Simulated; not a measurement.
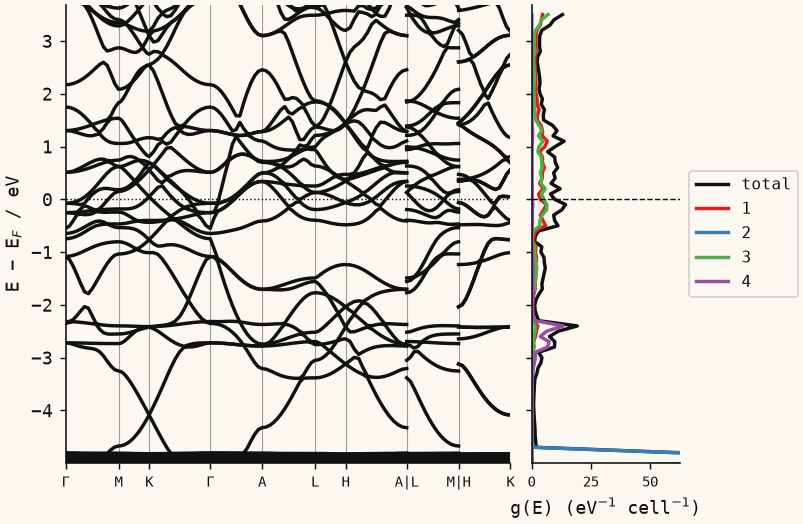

Band structure and density of states. Energies are counted from the Fermi level. The partial curves are projected on Löwdin-orthogonalised atomic shells.

Structure: Lu3Hf2F, space group P6/mmm (No. 191), 6 atoms in the cell.

Computed with an electronic-structure code: DFT PBE, scalar-relativistic, plane waves, PAW, no spin polarisation, 6×6×8 k mesh, 420 eV cutoff, Gaussian smearing of 0.1 eV.

The numbered curves are projections. Which is which? The candidates: F 2p, Hf 5d, Lu 4f, Lu 5d.

1 is Lu 5d; 2 is Lu 4f; 3 is Hf 5d; 4 is F 2p.

Is there a gap at the Fermi level?

A metal: bands cross the Fermi level along this path.

The structure is an invented one, so it need not be a known or stable phase. Spin-orbit coupling is left out, which matters for Hf and Lu. The run has no spin polarisation, and a density of states this high at the Fermi level may favour a magnetic state.

Run time: the PBE single point behind this (6 atoms in its input) took 4.1 min of wall time on one thread of Intel Xeon at 2.5 GHz (Skylake/Cascade Lake), with a peak memory of 1.2 GiB. The host was shared, so the time is rough. The program was a development build.
